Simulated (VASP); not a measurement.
# CaAs2Pd2: structure and properties in VASP, part 6 of 6

Aim: relax CaAs2Pd2 with rev-vdW-DF2, compute its properties on that cell and hold them against experiment. The start is a computed cell from the Materials Project.

VASP 6.6.1; rev-vdW-DF2; plane waves and PAW (Ca_sv, As, Pd).

So far. Step 11 (Volume scan with rev-vdW-DF2 (run 5)): The run ends at a pressure of -1.89 GPa, with forces up to 0.089 eV/Å.

## 12. Volume scan with rev-vdW-DF2 (run 6)

Contents of INCAR:

```
SYSTEM = CaAs2Pd2
PREC = Accurate
ENCUT = 400
EDIFF = 1E-06
NELM = 100
ISMEAR = 1
SIGMA = 0.2
LREAL = .FALSE.
ALGO = Normal
GGA = MK
AGGAC = 0
LUSE_VDW = .TRUE.
PARAM1 = 0.1234
PARAM2 = 0.711357
ZAB_VDW = -1.8867
LASPH = .TRUE.
NBANDS = 26
LORBIT = 11
LWAVE = .FALSE.
LCHARG = .FALSE.
KPAR = 4
ISIF = 2
```

Contents of POSCAR:

```
CaAs2Pd2
1.0
   -2.1870198875      2.1870198875      5.1816096743
    2.1870198875     -2.1870198875      5.1816096743
    2.1870198875      2.1870198875     -5.1816096743
Ca As Pd
1 2 2
Direct
    0.0000000000      0.0000000000      0.0000000000
    0.3790456275      0.3790456275      0.0000000000
    0.6209543725      0.6209543725      0.0000000000
    0.7500000000      0.2500000000      0.5000000000
    0.2500000000      0.7500000000      0.5000000000
```

Contents of KPOINTS:

```
Automatic mesh
0
Gamma
7 7 7
0 0 0
```

PAW data sets: Ca_sv, As and Pd (PBE family, release 64).

Command:

```sh
> mpirun -np 4 vasp_std
```

The program printed:

```text
[... set-up lines as in an earlier step ...]
 entering main loop
       N       E                     dE             d eps       ncg     rms          rms(c)
DAV:   1     0.239253720259E+03    0.23925E+03   -0.16498E+04  2080   0.118E+03
DAV:   2    -0.437304236602E+01   -0.24363E+03   -0.23768E+03  2270   0.293E+02
DAV:   3    -0.155925486679E+02   -0.11220E+02   -0.11020E+02  3038   0.582E+01
DAV:   4    -0.159490715408E+02   -0.35652E+00   -0.35550E+00  3276   0.900E+00
[...]
DAV:  11    -0.155360829448E+02   -0.57082E-04   -0.20604E-04  2732   0.815E-02    0.202E-02
DAV:  12    -0.155360809452E+02    0.19996E-05   -0.40409E-05  2686   0.448E-02    0.670E-03
DAV:  13    -0.155360808145E+02    0.13064E-06   -0.56934E-06  2540   0.177E-02
   1 F= -.15536081E+02 E0= -.15539010E+02  d E =0.878627E-02
```

Wall time 1.9 min (4 MPI ranks of AMD EPYC 7R43, shared host); peak memory 2.4 GiB.

From OUTCAR (step 12):

```text
  Total       -2.2079963     -2.2079963     -2.2423149      0.0000000      0.0000000      0.0000000
  in kB      -35.6844301    -35.6844301    -36.2390690      0.0000000      0.0000000      0.0000000
  external PRESSURE =     -35.8693098 kB  Pullay stress =       0.0000000 kB

 POSITION                                       TOTAL-FORCE (eV/Angst)
 -----------------------------------------------------------------------------------
      0.00000      0.00000      0.00000        -0.000000     -0.000000     -0.000000
      0.00000      0.00000      3.92813        -0.000000     -0.000000     -0.173152
      0.00000      0.00000      6.43509         0.000000      0.000000      0.173152
      0.00000      2.18702      2.59080        -0.000000     -0.000000     -0.000000
      2.18702      0.00000      2.59080        -0.000000     -0.000000     -0.000000
 -----------------------------------------------------------------------------------
    total drift:                                0.000000     -0.000000     -0.000000

  FREE ENERGIE OF THE ION-ELECTRON SYSTEM (eV)
  ---------------------------------------------------
  free  energy   TOTEN  =       -15.5360808145 eV

  energy  without entropy=      -15.5448670882  energy(sigma->0) =      -15.53900957

[... 1 part as in an earlier step ...]

[... 2 further parts left out ...]
[key lines of the parts left out:]
E-fermi :   6.3730
```

The pressure falls from -1.89 to -3.59 GPa.

The run ends at a pressure of -3.59 GPa, with forces up to 0.17 eV/Å.

## 13. Volume scan with rev-vdW-DF2 (run 7)

A prediction first. A parabola through the 6 pressures of evenly scaled cells so far, P = 0.01 -101.0 t +240 t² GPa with t = ln(V/V₁) and V₁ the volume at scale 1, gives -5.06 GPa at t = +0.0583.

INCAR is that of step 12.

POSCAR: that of step 12 with these lines changed.

```diff
@@ -2,5 +2,5 @@
 1.0
-   -2.1870198875      2.1870198875      5.1816096743
-    2.1870198875     -2.1870198875      5.1816096743
-    2.1870198875      2.1870198875     -5.1816096743
+   -2.2009503261      2.2009503261      5.2146144474
+    2.2009503261     -2.2009503261      5.2146144474
+    2.2009503261      2.2009503261     -5.2146144474
 Ca As Pd
```

KPOINTS is that of step 12.

Command:

```sh
> mpirun -np 4 vasp_std
```

The program printed:

```text
[... set-up lines as in an earlier step ...]
 entering main loop
       N       E                     dE             d eps       ncg     rms          rms(c)
DAV:   1     0.233373550342E+03    0.23337E+03   -0.16331E+04  2080   0.117E+03
DAV:   2    -0.435447755293E+01   -0.23773E+03   -0.23237E+03  2288   0.291E+02
DAV:   3    -0.154863655260E+02   -0.11132E+02   -0.10942E+02  3026   0.573E+01
DAV:   4    -0.158717646487E+02   -0.38540E+00   -0.38439E+00  3390   0.916E+00
[...]
DAV:  11    -0.154861176866E+02   -0.61559E-04   -0.20740E-04  2718   0.802E-02    0.195E-02
DAV:  12    -0.154861158600E+02    0.18266E-05   -0.38254E-05  2732   0.425E-02    0.659E-03
DAV:  13    -0.154861157722E+02    0.87749E-07   -0.54055E-06  2542   0.171E-02
   1 F= -.15486116E+02 E0= -.15488812E+02  d E =0.808891E-02
```

Elapsed: 1.8 min, on 4 MPI ranks; peak memory 2.4 GiB; 7 min of CPU time.

OUTCAR, selected parts (step 13):

```text
  Total       -3.2048479     -3.2048479     -3.2251384      0.0000000     -0.0000000      0.0000000
  in kB      -50.8177382    -50.8177382    -51.1394748      0.0000000     -0.0000000      0.0000000
  external PRESSURE =     -50.9249837 kB  Pullay stress =       0.0000000 kB

 POSITION                                       TOTAL-FORCE (eV/Angst)
 -----------------------------------------------------------------------------------
      0.00000      0.00000      0.00000         0.000000      0.000000     -0.000000
      0.00000      0.00000      3.95315        -0.000000     -0.000000     -0.250320
      0.00000      0.00000      6.47608         0.000000      0.000000      0.250320
      0.00000      2.20095      2.60731         0.000000      0.000000      0.000000
      2.20095      0.00000      2.60731         0.000000      0.000000      0.000000
 -----------------------------------------------------------------------------------
    total drift:                                0.000000     -0.000000     -0.000000

  FREE ENERGIE OF THE ION-ELECTRON SYSTEM (eV)
  ---------------------------------------------------
  free  energy   TOTEN  =       -15.4861157722 eV

  energy  without entropy=      -15.4942046811  energy(sigma->0) =      -15.48881208

[... 1 part as in an earlier step ...]

[... 2 further parts left out ...]
[key lines of the parts left out:]
E-fermi :   6.1743
```

The pressure falls from -3.59 to -5.09 GPa. The parabola predicted -5.06 GPa, +0.03 GPa off.

## 14. Side by side

Times are for 4 MPI ranks of AMD EPYC 7R43, shared host. The runs compared:

| no. | volume scale | energy above the lowest point (meV/atom) | pressure (GPa) | time | memory (GiB) |
| --- | --- | --- | --- | --- | --- |
| 1 | 0.94 | 25.63 | 7.191 | 93 s | 2.4 |
| 2 | 0.96 | 11.31 | 4.527 | 97 s | 2.4 |
| 3 | 0.98 | 2.96 | 2.149 | 1.7 min | 2.4 |
| 4 | 1 | 0 | 0.01701 | 1.7 min | 2.4 |
| 5 | 1.02 | 1.87 | -1.888 | 1.9 min | 2.4 |
| 6 | 1.04 | 8.07 | -3.587 | 1.9 min | 2.4 |
| 7 | 1.06 | 18.11 | -5.092 | 1.8 min | 2.4 |

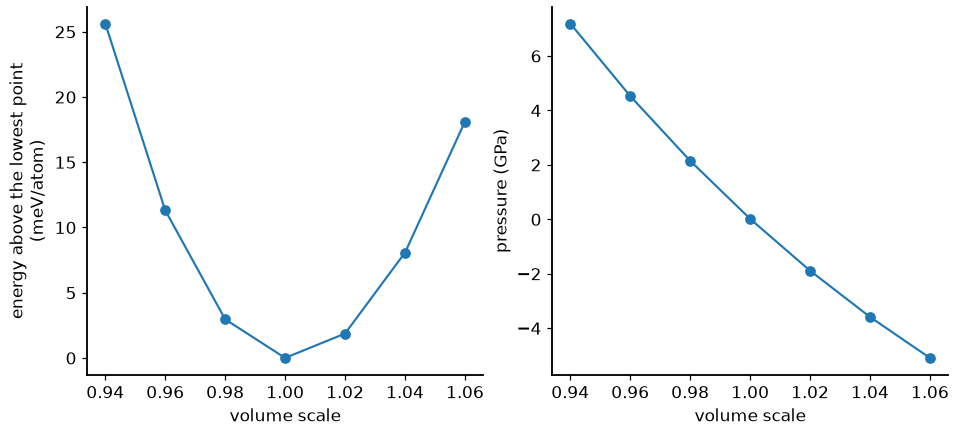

The series as plots.

## 15. Fit for rev-vdW-DF2

This step: Birch-Murnaghan fit, rev-vdW-DF2; plane waves and PAW (VASP 6.6.1).

This step runs nothing: it gathers the runs above.

This step gave:

```yaml
pressure_derivative_of_the_bulk_modulus: 4.488
r_m_s_error_of_the_fit: 7.84e-6 eV/atom
minimum_inside_the_sampled_range: yes
bulk_modulus: 100.3 GPa
equilibrium_volume_of_the_fit: 19.10 Å³/atom
```

Energy above the fitted minimum against volume:

| volume (Å³/atom) | energy above the fitted minimum (eV/atom) |
| --- | --- |
| 17.921 | 0.0256 |
| 18.302 | 0.0113 |
| 18.683 | 0.00297 |
| 19.065 | 1.3e-5 |
| 19.446 | 0.00189 |
| 19.827 | 0.00808 |
| 20.208 | 0.0181 |

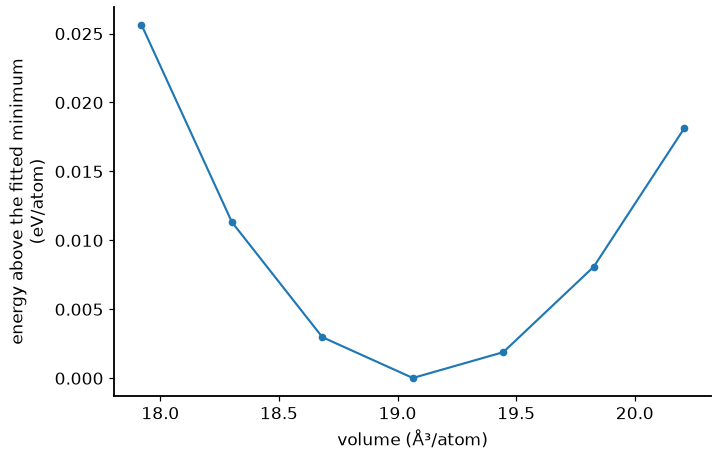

Energy above the fitted minimum, plotted against volume.

The fitted volume lies +0.19 % from the relaxed one. At a finite cutoff and mesh the minimum of the energy and the zero of the stress don't quite coincide, and the relaxation stops at a threshold. The atoms bear forces along the scan, since they were held; freeing them would lower the modulus.

## 16. Outcome

```
relaxed volume                            : 19.06 Å³/atom
relaxed conventional cell a, b, c         : 4.317, 4.317, 10.229 Å
space group after relaxing, within 0.02 Å : I4/mmm (No. 139)
band gap                                  : none, a metal
DOS at the Fermi level                    : 1.97 states/eV/cell
highest zone-centre mode                  : 240 cm⁻¹
bulk modulus from the fit                 : 100 GPa
volume from the fit                       : 19.1 Å³/atom
```

**Reading.** With rev-vdW-DF2, CaAs2Pd2 relaxes to 19.06 Å³/atom in space group I4/mmm (held by the symmetry of the run), comes out as a metal and has a bulk modulus of 100 GPa at fixed shape and positions, an upper bound. Band structure (rev-vdW-DF2): Of the bands kept, 2 cross the Fermi level on this path. Vibrations at Γ (rev-vdW-DF2): The highest mode in this list at Γ, 240.2 cm⁻¹, is mostly motion of As (100 % of the kinetic energy). Spin-orbit coupling is left out; it would split some degenerate bands. Modes at Γ alone can't show that the crystal is stable at other wave vectors. No search among competing phases was made, and a listed structure need not be the one stable at ambient conditions. All values are for a static lattice at zero temperature.

Computed beside measured:

```
              quantity  measured      rev-vdW-DF2
lattice constant a (Å)    4.2824   4.317 (+0.8 %)
lattice constant c (Å)    10.088  10.229 (+1.4 %)
```

Measured values from arxiv:1304.7148 (2013).

Verdict: The lattice constant a is off by +0.8 %: fair agreement. The lattice constant c is off by +1.4 %: fair agreement. The grades are ours: good and fair within 0.7 and 1.5 % for the lattice constant a and 0.8 and 2 % for the lattice constant c. For lattice constants the calculation has a static lattice, without zero-point motion or thermal expansion. As a rule both would widen the computed cell, so the excess over experiment is if anything larger than shown.

[Lines on the potential files, build, host, timing and source positions are cut from VASP's logs without a mark.]

[Logs are printed without paths, hosts, clocks, repeated set-up lines and the standing remarks that a program may print on its own settings, such as how far it seeks lower states.]

[Hosts, paths, dates, database ids (printed as entryN), source tags and the programs' standing remarks are cut or masked in the printed files.]

[A measured line is paired with the nearest computed mode of its activity, which favours agreement.]

[In band tables of VASP the shares of atoms and orbitals are scaled to a sum of 1 inside the atoms' spheres.]
